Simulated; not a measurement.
**CdSe (Cadmoselite): optics runs under varied settings**

Aim: run 1 optics input for CdSe (Cadmoselite) as typed, and read from each log whether it ends well.

The COD entry's cell or inner coordinates are ideal or old and differ from later refinements, so a difference from it is no clean test against experiment.

Program: an electronic-structure code. Level of theory: plane waves, PAW; settings as the input shows. These are calculated values, not measurements.

9 further runs of the same task are left out: 8 that didn't finish, 1 set aside as unsound or not needed.

**1. The structure to begin with**

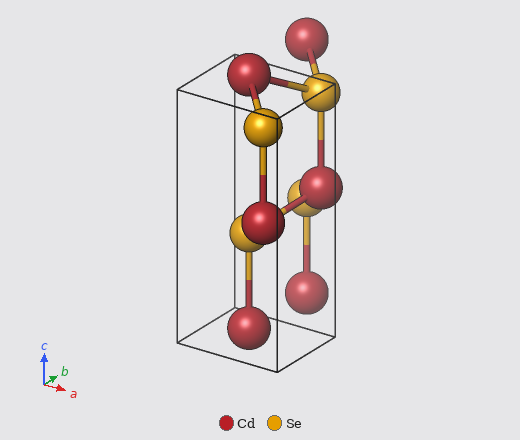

The starting structure, seen slightly off an axis (cadmium red, selenium amber). 1×2×1 cells are drawn.

As a file:

```
Cd Se
1.0
     4.34072    0.00000    0.00000
    -2.17036    3.75917    0.00000
     0.00000    0.00000    7.07666
Cd Se
2 2
Direct
  0.33333 0.66667 0.00452
  0.66667 0.33333 0.50452
  0.33333 0.66667 0.38048
  0.66667 0.33333 0.88048
```

Cell and atoms come from an earlier r2SCAN relaxation.

**2. Try 1**

Input file input.yaml:

```yaml
crystal:
  lattice:
    - [4.340718441, 0.0, 0.0]
    - [-2.1703592205, 3.7591724406, 0.0]
    - [0.0, 0.0, 7.0766648637]
  atoms:
    - { symbol: Cd, position: [0.3333333333, 0.6666666667, 0.0045236755] }
    - { symbol: Cd, position: [0.6666666667, 0.3333333333, 0.5045236755] }
    - { symbol: Se, position: [0.3333333333, 0.6666666667, 0.3804763245] }
    - { symbol: Se, position: [0.6666666667, 0.3333333333, 0.8804763245] }
kpoints:
  mp_grid: { grid: [6, 6, 4] }
hamiltonian:
  xc: r2scan
scf:
  occupations: { method: fixed }
output:
  optics:
    e_range: [0, 30]
    de: 0.05
    sigma: 0.25
    scissors: 0
    scheme: gaussian
    bands: auto
    eta: 0.1
```

Launch:

```bash
$ dft run input.yaml --threads 4 --pin off --max-ram 3686MiB --backend cpu --events-out ev --progress --plain --runs-dir out
```

Standard output:

```text
Error: YAML parse error: error: line 25 column 5: unknown field `eta`, expected one of e_range, de, sigma, scheme, scissors, drude_damping, nscf_kmesh, kdotp_interpolation, bands, direct_gap_floor, off_mesh_gap_check, smearing_carriers
  --> <input>:25:5
   |
23 |     scheme: gaussian
24 |     bands: auto
25 |     eta: 0.1
   |     ^ unknown field `eta`, expected one of e_range, de, sigma, scheme, scissors, drude_damping, nscf_kmesh, kdotp_interpolation, bands, direct_gap_floor, off_mesh_gap_check, smearing_carriers
26 | checkpoint: { write: ck, compress: false, write_wavefunctions: false,…
   |
```

Run time: 0.03 s. Hardware: 4 threads of Arm Neoverse N1, shared host; peak memory 0.021 GiB.

What is wrong: The program refused the input. Optics has no key eta. To mend it, remove it; the width is sigma.

**3. Summary**

| try | settings | ended | fault | time |
| --- | --- | --- | --- | --- |
| 1 | r2SCAN, 6×6×4, gaussian width 0.25 eV, scissors 0 eV | refused | optics has no key eta | 0.03 s |

**Reading.** 1 refused. No run passed without a fault or warning, so no result is quoted.
